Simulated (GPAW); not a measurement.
# Energy loss in TiTe₂ at growing momentum

TiTe₂, trigonal, space group P3̄m1 (No. 164); a = 3.777 Å and c = 6.498 Å. GPAW computed the loss function with PBE in the random-phase approximation, with local fields, on 9 × 9 × 5 k-points and with Lorentzian lines of 0.30 eV full width. Each curve belongs to one momentum that the fast electron hands over, and is widened by a Gaussian of 0.8 eV, much as a spectrometer would do.

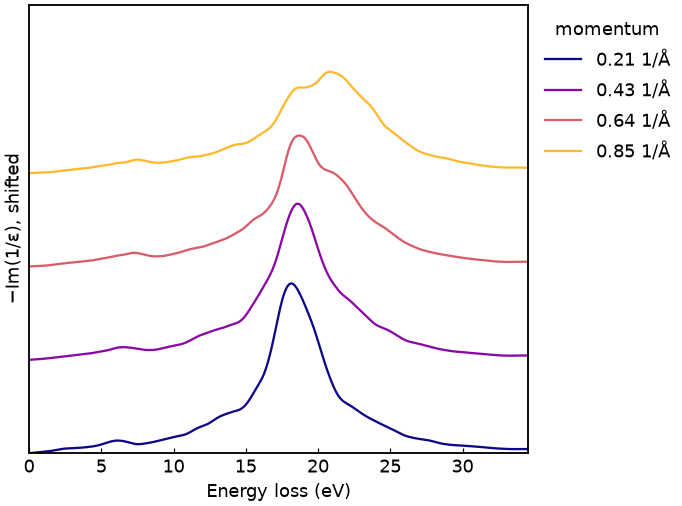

```
momentum (1/Å)  highest point (eV)  its height
          0.21                18.2        3.23
          0.43                18.6        2.97
          0.64                18.7        2.49
          0.85                20.8        1.93
```

The highest point moves up with momentum, from 18.2 to 20.8 eV. Such a step can come from weight that passes from one maximum to another, rather than from one excitation that shifts. All momenta lie at a right angle to the main axis.

Small ripples in the curves can come from the mesh.

Wall times in the study that this comes from, which may hold more runs than are used here (GPAW, PBE, TiTe2, 3 atoms, cutoff 500 eV), all on 1 thread of Arm Neoverse V2, shared host:

| run | k-mesh | local-field cutoff | wall time |
| --- | --- | --- | --- |
| SCF | 9×9×4 | – | 28 s |
| states at fixed density | 9×9×5 | – | 3.7 min |
| loss spectrum | 9×9×5 | 50 eV | 2.3 min |

Each time is that of one step. Some steps read the files of earlier runs, which need not all be listed here.
